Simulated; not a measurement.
# Mode Grüneisen parameters of LiCl

LiCl, cubic, space group Fm3̄m (No. 225), with a = 5.035 Å. Phonons computed with PBE+D3(BJ) in Quantum ESPRESSO and phonopy from the forces in 3 × 3 × 3 supercells with displaced atoms.

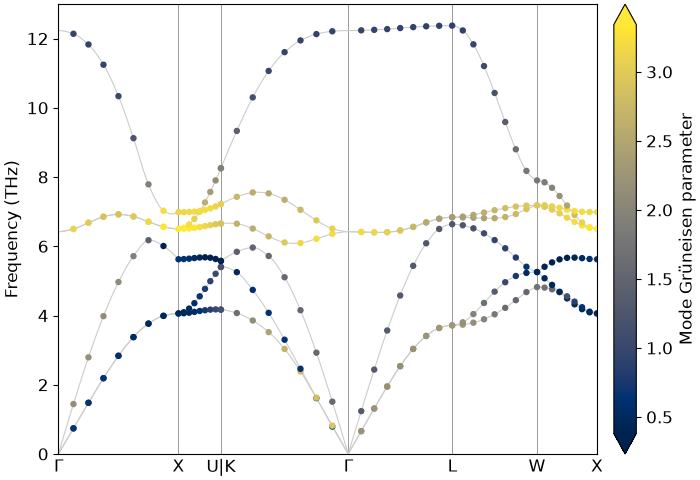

The Grüneisen parameter of a mode, −d ln ω / d ln V, tells how its frequency responds to a change of volume; here it comes from phonons at 98.5 and 101.5 % of the volume. Apart from Γ itself it runs on this path from 0.35 (between U and X, about 25 % of the way from U, 5.67 THz) to 3.37 (at X, 6.50 THz). All the modes shown soften when the crystal expands.

Wall times in the study that this comes from, which may hold more runs than are used here (PBE+D3(BJ), LiCl, cutoff 45 Ry), on shared hosts:

| program | run | atoms | k-mesh | supercell | hardware | runs | wall time |
| --- | --- | --- | --- | --- | --- | --- | --- |
| Quantum ESPRESSO's pw.x | SCF | 2 | 6×6×6 | – | 4 MPI ranks of Arm Neoverse V1 | 1 | 2.2 s |
| Quantum ESPRESSO's pw.x | cell relaxation | 2 | 8×8×8 | – | 4 MPI ranks of Arm Neoverse V1 | 1 | 14 s |
| Quantum ESPRESSO's pw.x | SCF | 2 | 8×8×8 | – | 4 MPI ranks of Arm Neoverse V1 | 6 | 3.1 to 3.2 s each |
| Quantum ESPRESSO's ph.x | phonons by linear response | 2 | 8×8×8 | – | 4 MPI ranks of Arm Neoverse V1 | 6 | 35 to 37 s each |
| Quantum ESPRESSO's pw.x | SCF | 54 in the unit cell | 2×2×2 | 3×3×3 | 2 MPI ranks of Arm Neoverse V1 | 7 | 21 to 22 min each |
| Quantum ESPRESSO's d3hess.x | Hessian of the dispersion term | 2 | 8×8×8 | – | 1 thread of Arm Neoverse V1 | 4 | 1.7 to 1.9 s each |

Each time is that of one step. Some steps read the files of earlier runs, which need not all be listed here.

[This study's Quantum ESPRESSO runs used version 7.5.]
